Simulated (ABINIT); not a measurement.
# Band structure of MgS

Niningerite (MgS) in the cubic space group Fm3̄m; a = 5.203 Å. The plot shows bands calculated in ABINIT with the LDA functional (a plane-wave cutoff of 1034 eV). Dots are the computed points. Zero is the top of the valence band.

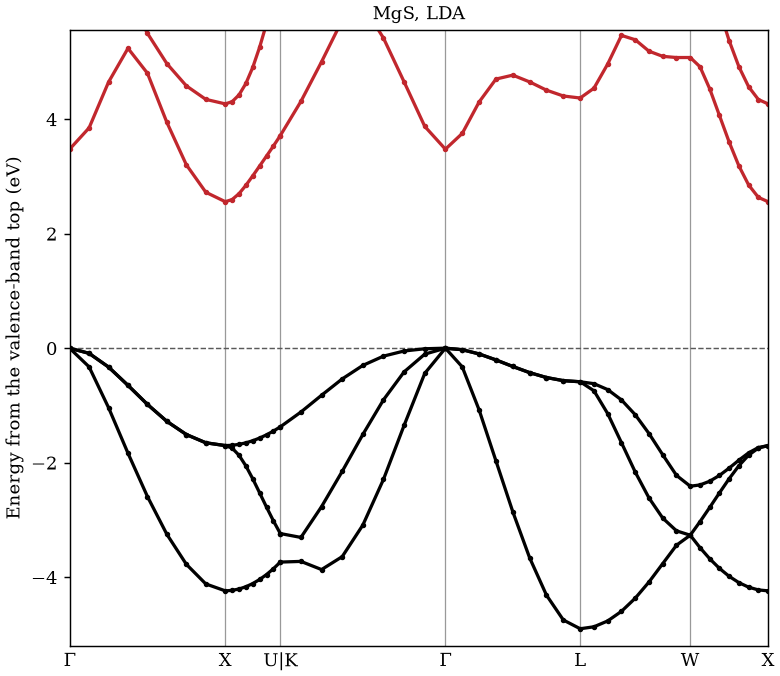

## Exercises

1. Where on the path is the highest filled state?
2. Where does the lowest empty state lie?
3. Is the gap on this path direct, and how large is it?

## Answers

1. At Γ.
2. At X.
3. Indirect, 2.56 eV; the smallest vertical gap is 3.48 eV.

LDA as a rule gives too small a gap, so the measured one is probably larger.

Wall times in the study that this comes from, which may hold more runs than are used here (ABINIT, LDA, MgS, 2 atoms, cutoff 38 Ha), all on 4 MPI ranks of Arm Neoverse V2, shared host:

| run | k-mesh | wall time |
| --- | --- | --- |
| SCF | 6×6×6 | 5.5 s |
| bands | – | 7 s |

Each time is that of one step. Some steps read the files of earlier runs, which need not all be listed here.
